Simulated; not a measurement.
## A series of single points on Y

System: Y (P6₃/mmc, 2 atoms in the cell).
Method: Kohn-Sham DFT of a periodic cell, PBE, SPMS NC, no spin polarisation.

The 6 runs differ only in the geometry, by an even scaling of the cell at fixed fractional positions. The structure derives from an entry of the Crystallography Open Database.

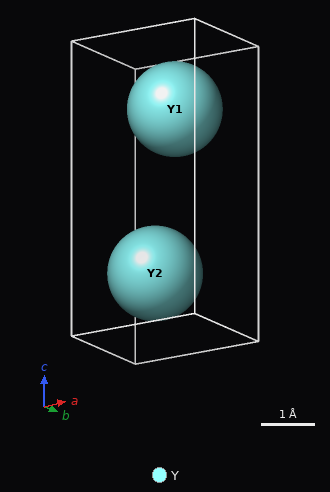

Figure 1. The structure of run 4 (spheres-only view of the cell of the calculation, seen at an oblique angle; atoms are numbered from 1 in the order of the input). An atom can appear more than once, as a periodic image.

**Input of run 4**
```yaml
crystal:
  lattice:
    - [3.6474, 0.0, 0.0]
    - [-1.8237, 3.1587410578, 0.0]
    - [0.0, 0.0, 5.7306]
  atoms:
    - { symbol: "Y", position: [0.6666666667, 0.3333333333, 0.75] }
    - { symbol: "Y", position: [0.3333333333, 0.6666666667, 0.25] }
hamiltonian:
  xc: pbe
  pseudopotentials: { kind: nc, source: spms }
kpoints:
  mp_grid: { grid: [8, 8, 5] }
scf:
  occupations: { method: fermi_dirac, width: 0.05 }
output:
  forces: true
  stress: true
  eigenvalues: true
```

Command:
```bash
dft run input.yaml --threads 2 --pin off --max-ram 5632MiB --backend cpu --events-out ev --progress --plain --runs-dir out
```

Lattice vectors (Å) and fractional positions of run 4:
```
   3.647400    0.000000    0.000000
  -1.823700    3.158741    0.000000
   0.000000    0.000000    5.730600
Y   0.666667  0.333333  0.750000
Y   0.333333  0.666667  0.250000
```

Run 3 differs from it as follows:
```diff
-    - [3.6474, 0.0, 0.0]
-    - [-1.8237, 3.1587410578, 0.0]
-    - [0.0, 0.0, 5.7306]
+    - [3.6229200678, 0.0, 0.0]
+    - [-1.8114600339, 3.1375408146, 0.0]
+    - [0.0, 0.0, 5.6921384384]
```

**Results, with one run withheld**

```csv
run,volume per atom (Å³),"free energy per atom, from the lowest run given (meV)",pressure (GPa)
1,31.031,14.80,2.59
2,31.691,6.14,1.63
3,32.351,?,?
4,33.012,0.00,−0.10
5,33.672,2.05,−0.87
6,34.332,7.11,−1.58
```

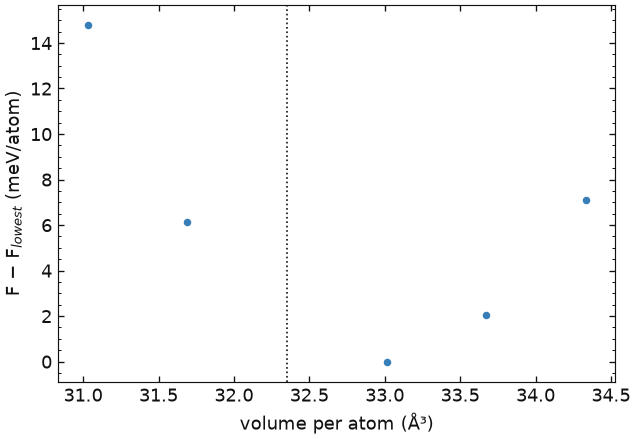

Figure 2. Free energy per atom of the runs given; the dotted line marks run 3.

What should run 3 give?

A cubic polynomial in V^(−2/3) (the Birch–Murnaghan form), fitted to the 5 runs given, misses them by at most 0.01 meV per atom. With x = V^(−2/3) − 0.09777 Å⁻², it reads F = 0.17295 + 849.52 x + 9.7531e+05 x² − 6.3365e+06 x³ (meV per atom). At run 3 it gives 1.30 meV per atom, and the run itself gives 1.28. The slope of the fit gives a pressure −dF/dV of 0.73 GPa there, and the run prints 0.73 GPa. The fit has its minimum at 32.930 Å³ per atom, where V d²F/dV² gives 40.3 GPa. Cell shape and fractional positions are held, so this is the stiffness under even scaling; the relaxed bulk modulus wasn't computed.

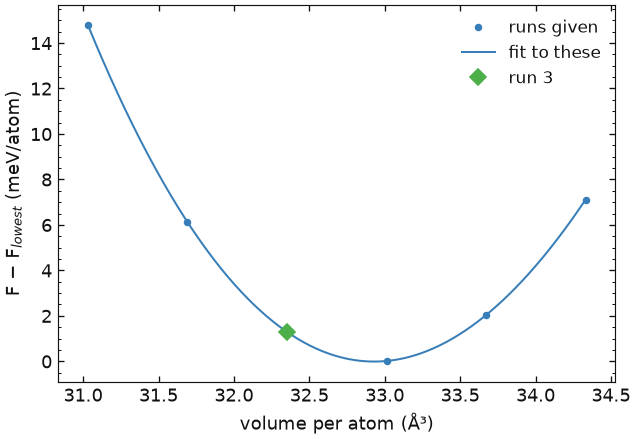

Figure 3. The fit and the withheld run.

**Output, shortened to warnings, some set-up lines, iterations and results (run 3)**
```
Basis set: ecut = 435.382179935808 eV, 1351 PW (Γ), exchange–correlation on 50×50×80 points (8 copies of the dense FFT grid, shifted against one another)
Symmetry: 24 space group operations
k-points: 30 of 320
Initial density: superposition of atomic densities (chi_scale 0.1, normalization cell)
[...]
SCF iter   1: F=—  HF=-2239.611969 eV  |F-HF|=—  |Δ(HF+E_count)|=         —  Δρ=1.32e-2  dr2=1.78e-1  ethr=3.10e-3  ⟨swp⟩=5.0  Hψ=2016  notcnv=0
SCF iter   2: F=—  HF=-2239.578842 eV  |F-HF|=—  |Δ(HF+E_count)|=   3.31e-2  Δρ=8.57e-3  dr2=7.50e-2  ethr=8.09e-4  ⟨swp⟩=2.0  Hψ=1036  notcnv=0
SCF iter   3: F=—  HF=-2239.564005 eV  |F-HF|=—  |Δ(HF+E_count)|=   1.48e-2  Δρ=1.93e-3  dr2=1.53e-3  ethr=3.41e-4  ⟨swp⟩=3.1  Hψ=1053  notcnv=0
SCF iter   4: F=—  HF=-2239.563863 eV  |F-HF|=—  |Δ(HF+E_count)|=   1.42e-4  Δρ=1.02e-3  dr2=4.51e-4  ethr=6.97e-6  ⟨swp⟩=2.7  Hψ=879  notcnv=0
SCF iter   5: F=—  HF=-2239.563660 eV  |F-HF|=—  |Δ(HF+E_count)|=   2.02e-4  Δρ=2.46e-4  dr2=2.39e-5  ethr=2.05e-6  ⟨swp⟩=2.6  Hψ=868  notcnv=0
SCF iter   6: F=—  HF=-2239.563651 eV  |F-HF|=—  |Δ(HF+E_count)|=   9.83e-6  Δρ=3.92e-5  dr2=6.27e-7  ethr=1.09e-7  ⟨swp⟩=2.1  Hψ=777  notcnv=0
SCF iter   7: F=-2239.563650 eV  HF=-2239.563650 eV  |F-HF|=4.26e-10  |Δ(HF+E_count)|=   2.38e-7  Δρ=1.80e-6  dr2=2.11e-9  ethr=4.55e-10  ⟨swp⟩=6.6  Hψ=2397  notcnv=0
SCF 1 converged in 7 iterations: F = -2239.563650 eV  dr2 = 2.11e-9
SCF converged after 7 iterations
Free energy (F): -2239.563650 eV
Harris-Foulkes:  -2239.563650 eV  (|F-HF|=4.26e-10)
Internal energy: -2239.523607 eV  (E = F + TS)
E sigma→0 (E₀):  -2239.543629 eV
Entropy (-TS):   -0.040043 eV (-20.022 meV/atom)
Fermi energy:    9.574129 eV
--- Per-component energies (eV) ---
  E_band       = -237.853815
  E_kinetic    = 604.153922
  E_local      = -1174.976878  (includes V_loc(G=0)·N_el)
  E_nonlocal   = -25.027009
  E_hartree    = 371.894440
  E_xc         = -436.621693
  E_vxc        = -385.792976  (∫ρ·V_xc dr)
  E_ewald      = -1578.946390
  E_smearing   = -0.040043  (= −TS)
  E_closure    = 0.000000  (closes the sum)
  Σ components = -2239.563650   (vs F -2239.563650, Δ=0.00e0)
--- Forces (eV/Å), atoms counted from 1 ---
  atom   1  Y      0.00000000    -0.00000000     0.00000000
  atom   2  Y      0.00000000     0.00000000    -0.00000000
  max |Σ_I F_I| component: 1.85e-17 eV/Å
--- Stress (GPa, compression-positive) ---
        0.862129       0.000000       0.000000
        0.000000       0.862129      -0.000000
        0.000000      -0.000000       0.470061
  P = ⅓ Tr σ = 0.7314 GPa (7.314 kbar)
```

Cost: 6 timed runs behind this (PBE single point; inputs of 2 atoms) took 0.91 to 1.2 s of wall time each (median 0.95 s), on 2 threads of Arm Neoverse V1. The hosts were shared, and the program was a development build.
